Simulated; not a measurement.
# Electron bands of BaTiO₃

BaTiO₃ in the cubic space group Pm3̄m; a = 4.006 Å. The plot shows bands computed with PBE (a plane-wave cutoff of 420 eV and 6 × 6 × 6 k-points). Dots are the computed points. Zero is the top of the valence band.

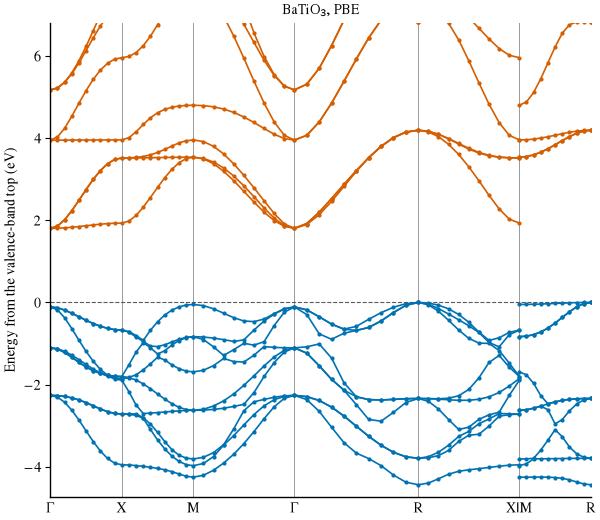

**Where on the path is the highest filled state?** At R.

**Where is the bottom of the conduction band?** At Γ.

**Is the gap on this path direct, and how large is it?** Indirect, 1.80 eV; the smallest vertical gap is 1.91 eV.

PBE as a rule gives too small a gap, so the measured one is probably larger. Spin–orbit coupling isn't included.

Run time: 1.1 s on 4 threads of Intel Xeon Platinum 8488C (Sapphire Rapids), shared host (SCF and bands, PBE, BaTiO3, 5 atoms, k-mesh 6×6×6, cutoff 420 eV).
